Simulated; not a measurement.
# Optical response of a layer of MgVCl2O (model structure), part 2 of 2

Aim: how much light one layer of MgVCl2O (model structure) absorbs, and at which energies. The structure is a model built here, which may or may not match a known phase. The cell given below was relaxed beforehand with the program.

DFT, PBE+U, plane-wave PAW, default files, scalar-relativistic, independent-particle optical response without local fields.

So far. Step 2 (Ground state and bands): There is a gap, 2.61 eV on the path, so no carriers' term is needed.

## Step 3: Spectrum

With the density converged, the vertical transitions are summed over the zone.

This step: DFT, PBE+U, plane-wave PAW, default files, scalar-relativistic, independent-particle optical response without local fields.

File input.yaml:

```yaml
crystal:
  lattice:
    - [4.3067852224, -0.0001586052, 0.0]
    - [0.0001454605, 3.923106034, 0.0]
    - [0.0, 0.0, 18.28]
  atoms:
    - { symbol: V, position: [1.1068e-05, 0.500116762, 0.5], spin: 2.0 }
    - { symbol: Cl, position: [1.10634e-05, 0.0001164661, 0.4102158679] }
    - { symbol: Cl, position: [1.10726e-05, 0.0001170579, 0.5897841321] }
    - { symbol: Mg, position: [0.500011068, 0.000116762, 0.5] }
    - { symbol: O, position: [0.500011068, 0.500116762, 0.5] }
magnetization:
  spin_polarized: true
kpoints:
  mp_grid: { grid: [6, 7, 1] }
scf:
  occupations: { method: gaussian, width: 0.02 }
hamiltonian:
  xc: pbe
  pseudopotentials: { kind: paw }
  hubbard: [{ species: V, l: d, u_eff: 3.25 }]
output:
  optics:
    e_range: [0, 12]
    de: 0.05
    sigma: 0.1
    nscf_kmesh: { grid: [10, 10, 1] }
    bands: { spectra_wanted_up_to: 12 }
```

Launch:

```bash
$ dft run input.yaml --threads 4 --pin off --max-ram 8192MiB --backend cpu --events-out ev --progress --plain --runs-dir out
```

Numbers of over 12 decimals in the logs are rounded to 6 here.

What it wrote:

```text
[...]
Crystal: 5 atoms, lattice volume = 308.858 Å³
Basis set: ecut = 420 eV, 6031 PW (Γ)
Bands: 28, of which v1, the nominal top of the filled ones, is band 22 counted from 1 (21 counted from 0)
Symmetry: 8 space group operations
[...]
k-points: 16 of 42
[...]
Starting moments: Σ|m| = 2 μB on 1 of 5 sites
[...]
SCF iter   1: F=—  HF=-7567.447954 eV  |F-HF|=—  |Δ(HF+E_count)|=         —  Δρ=3.28e-2 (↑3.28e-2 ↓2.70e-2)  dr2=9.71e0  dr2_m=7.01e-1  M=3.000 μB ∫|m|=3.166 μB  β_m=1.00  ethr=3.10e-3  ⟨swp⟩=11.2  Hψ=5116  notcnv=0
[...]
SCF iter   9: F=—  HF=-7566.888158 eV  |F-HF|=—  |Δ(HF+E_count)|=   9.48e-3  Δρ=1.81e-4 (↑1.81e-4 ↓1.30e-4)  dr2=9.60e-6  dr2_m=6.66e-5  M=3.000 μB ∫|m|=3.138 μB  β_m=0.30  ethr=1.97e-7  ⟨swp⟩=2.5  Hψ=1539  notcnv=0  defer=45
[...]
spin-set hold released at iteration 9 (settled: charge residual and site-moment steps within their bounds): the magnetisation degrees of freedom join the quasi-Newton model from the next iteration; the mixer history was flushed
SCF iter  10: F=—  HF=-7566.893026 eV  |F-HF|=—  |Δ(HF+E_count)|=   4.87e-3  Δρ=1.79e-4 (↑1.79e-4 ↓1.07e-4)  dr2=1.64e-5  dr2_m=5.62e-5  M=3.000 μB ∫|m|=3.134 μB  β_m=0.65  ethr=2.23e-8  ⟨swp⟩=2.8  Hψ=1689  notcnv=0  defer=45
[...]
SCF iter  19: F=-7566.898223 eV  HF=-7566.898223 eV  |F-HF|=1.18e-11  |Δ(HF+E_count)|=  9.09e-13  Δρ=2.73e-8 (↑2.45e-8 ↓2.73e-8)  dr2=2.27e-12  dr2_m=1.25e-12  M=3.000 μB ∫|m|=3.122 μB  ethr=1.00e-12  ⟨swp⟩=11.8  Hψ=4026  notcnv=0
SCF 1 converged in 19 iterations: F = -7566.898223 eV  dr2 = 2.27e-12
[...]
NSCF: frozen V_eff on 36 k-points
output.optics: what the bands over the 67 summed would add to eps1, eps2 and the energy-loss function is held between a lower and an upper bound (9 Lanczos steps). eps1, eps2 and their loss function (loss_summed_bands) are given on every row as the summed bands alone make them. Along an axis, on a row where the two bounds hold the loss function to about 1 % of the greater of itself and 0.5 % of |1/eps|, its cell (loss_completed) is given, with the completed eps1 and eps2 that it is formed of (a cell that is left empty reads nan in the table and null in the record). The two bounds hold it so along every axis on all 241 rows up to 12.000 eV. [rest of the remark cut]
SCF converged after 19 iterations
Magnetization: 3.0000 μB (23.0000 up, 20.0000 down)
Absolute magnetization: 3.1219 μB (∫|ρ↑−ρ↓|, with the PAW one-centre terms)
[...]
Per-site moments (μB) at R_I (Å): [(2.243052, 0.888274), (-0.00311853, 1.055017), (-0.00311853, 1.055017), (0.00215675, 0.809141), (0.032292, 0.809141)]
Free energy (F): -7566.898223 eV
[...]
Internal energy: -7566.898223 eV  (E = F + TS)
E sigma→0 (E₀):  -7566.898223 eV
Fermi energy:    -0.423037 eV
[...]
--- Band table (eV; the first three rows and the last of 32) ---
  k-point 0 ↑: bands = [... 18 lower, -4.2813, -4.1115, -3.7687, -3.2729, -2.8691, 0.8906, 1.0568, 1.1662, ... 2 higher]
  k-point 1 ↑: bands = [... 18 lower, -4.5007, -3.9922, -3.5544, -3.1912, -2.9672, 0.9879, 1.0300, 1.3330, ... 2 higher]
  k-point 2 ↑: bands = [... 18 lower, -4.7972, -3.8120, -3.2659, -3.2378, -3.2106, 0.8839, 1.1298, 2.1338, ... 2 higher]
  k-point 15 ↓: bands = [... 18 lower, -4.7326, -4.1946, 2.2686, 2.3311, 2.4765, 3.1912, 3.5070, 3.6830, ... 2 higher]
Occupation matrices written to <dir>
```

Elapsed: 85 s, on 4 threads of Arm Neoverse V2, shared host; peak memory 2.3 GiB.

Read-outs, printed or worked out from the files:

| Quantity | Value |
| --- | --- |
| site moments | 2.243, -0.003119, -0.003119, 0.002157, 0.03229 μB |
| static polarisability along x | 1.161 Å |
| onset (0.5 % absorbance, or the direct gap if higher) | 4.529 eV |
| strongest absorbance peak | 11.38 eV |
| peak absorbance | 13.70 % |
| least direct gap on the mesh | 2.659 eV |
| bands summed | 67 |
| spectra valid up to | 16.42 eV |
| program's estimate of the k-sum error in Im epsilon | 0.07 % |
| electrons in the f-sum | 20.98 |

The absorbance of the free sheet has structure finer than the step of the table below, so its rows give means over 0.5 eV, whole bins alone (the curve runs from 0 to 12 eV). Peaks (eV: height): E ∥ x 6.95: 10.1, 9.10: 12.7, 9.85: 10.2, 11.40: 13.7; E ∥ y 6.20: 9.44, 7.40: 14.6, 8.40: 15.1, 11.25: 12.1.

The absorbance of the free sheet by photon energy; means over each step:

```
photon energy (eV)  E ∥ x (%)  E ∥ y (%)
               2.0          0          0
               2.5    0.00897    0.00155
               3.0     0.0192     0.0266
               3.5    0.00232     0.0461
               4.0    0.00835     0.0959
               4.5      0.355      0.870
               5.0      0.445       1.36
               5.5       3.24      0.751
               6.0       5.36       5.25
               6.5       7.25       4.98
               7.0       8.45       7.40
               7.5       5.38       11.8
               8.0       6.13       8.97
               8.5       8.09       13.4
               9.0       12.1       8.41
               9.5       8.89       8.01
              10.0       9.22       7.11
              10.5       8.77       8.19
              11.0       10.2       10.2
              11.5       12.1       11.0
```

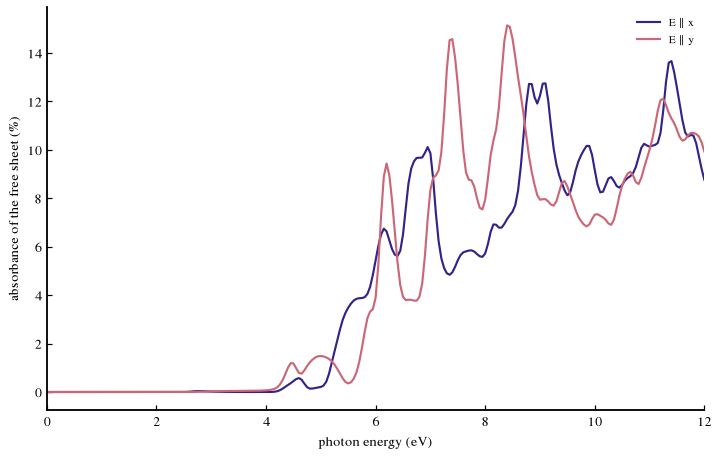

Absorbance of the free sheet, plotted against photon energy.

The Im polarisability per area has structure finer than the step of the table below, so its rows give means over 0.5 eV, whole bins alone (the curve runs from 0 to 12 eV). Peaks (eV: height): E ∥ x 6.15: 1.85, 6.95: 2.55, 8.80: 2.62, 9.85: 1.81, 11.40: 2.19; E ∥ y 6.20: 2.65, 7.35: 3.66, 8.40: 3.36, 11.25: 1.93.

The Im polarisability per area by photon energy; means over each step:

| photon energy (eV) | E ∥ x (Å) | E ∥ y (Å) |
| --- | --- | --- |
| 2.0 | 0 | 0 |
| 2.5 | 0.00526 | 9.0e-4 |
| 3.0 | 0.0104 | 0.0138 |
| 3.5 | 0.00107 | 0.0206 |
| 4.0 | 0.00313 | 0.0370 |
| 4.5 | 0.124 | 0.306 |
| 5.0 | 0.138 | 0.433 |
| 5.5 | 0.955 | 0.216 |
| 6.0 | 1.48 | 1.46 |
| 6.5 | 1.89 | 1.28 |
| 7.0 | 2.10 | 1.81 |
| 7.5 | 1.19 | 2.85 |
| 8.0 | 1.28 | 1.94 |
| 8.5 | 1.63 | 2.89 |
| 9.0 | 2.42 | 1.61 |
| 9.5 | 1.62 | 1.44 |
| 10.0 | 1.60 | 1.20 |
| 10.5 | 1.44 | 1.34 |
| 11.0 | 1.63 | 1.62 |
| 11.5 | 1.90 | 1.70 |

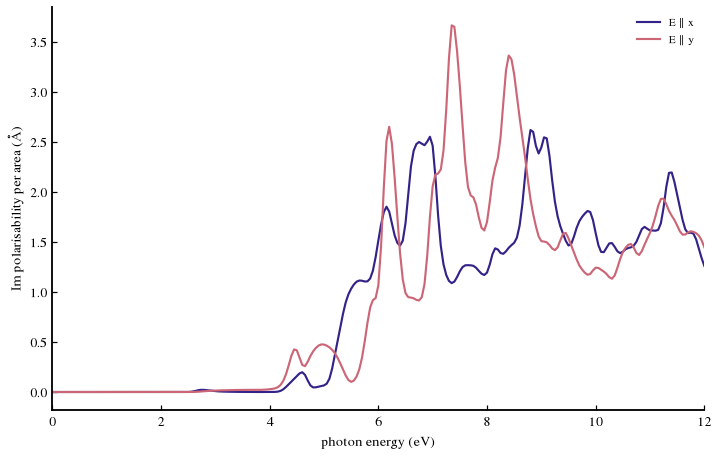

Im polarisability per area, plotted against photon energy.

Re polarisability per area against photon energy:

```csv
photon energy (eV),E ∥ x (Å),E ∥ y (Å)
0,1.16,1.19
1,1.18,1.21
2,1.23,1.26
3,1.33,1.39
4,1.58,1.66
5,2.13,1.76
6,2.37,3.03
7,0.381,2.66
8,1.15,1.23
9,0.620,-0.285
10,-0.0716,0.0957
11,0.191,0.341
12,-0.607,-0.526
```

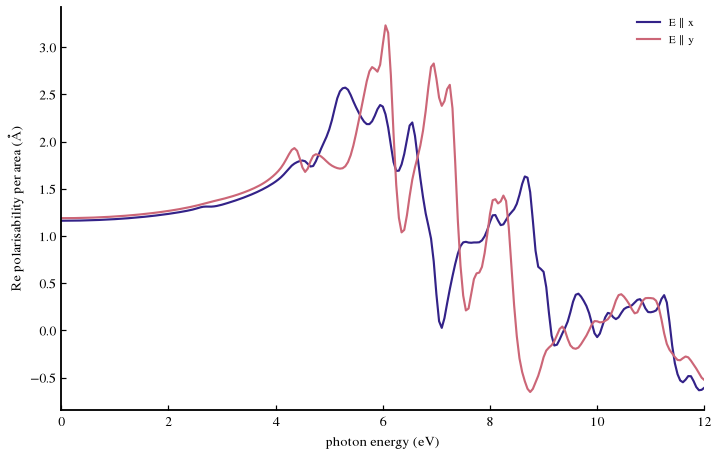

Re polarisability per area, plotted against photon energy.

## Step 4: Outcome

| Property | Result |
| --- | --- |
| gap on the path | 2.61 eV |
| static polarisability along x | 1.16 Å |
| onset (0.5 % absorbance, or the direct gap if higher) | 4.53 eV |
| strongest absorbance peak | 11.4 eV |
| peak absorbance | 13.7 % |

In words: At this level (PBE+U, independent particles) the MgVCl2O sheet has a static in-plane polarisability of 1.16 Å and absorbs 0.0 % of green light at normal incidence (E ∥ x). The absorbance passes 0.5 % only at 4.53 eV, 1.87 eV above the least direct gap: the lowest transitions are weak or forbidden for this polarisation, or few states take part. In the base run the highest peak of the absorbance is 13.7 % of normally incident light, at 11.38 eV (E ∥ x, up to 12 eV). Excitons and phonon-assisted transitions are missing, and so are local fields. In the base run ε includes the program's bounded estimate of what the bands above those summed add. The magnetic state comes from one start and need not be the lowest. In the base run the cell is 18.3 Å high, and the in-plane polarisability is (ε − 1) times that height over 4π; a run in another cell uses its own height.

[Logs are printed without paths, hosts, clocks, repeated set-up lines and the standing remarks that a program may print on its own settings, such as how far it seeks lower states.]

[Hosts, paths, dates, database ids (printed as entryN), source tags and the programs' standing remarks are cut or masked in the printed files.]
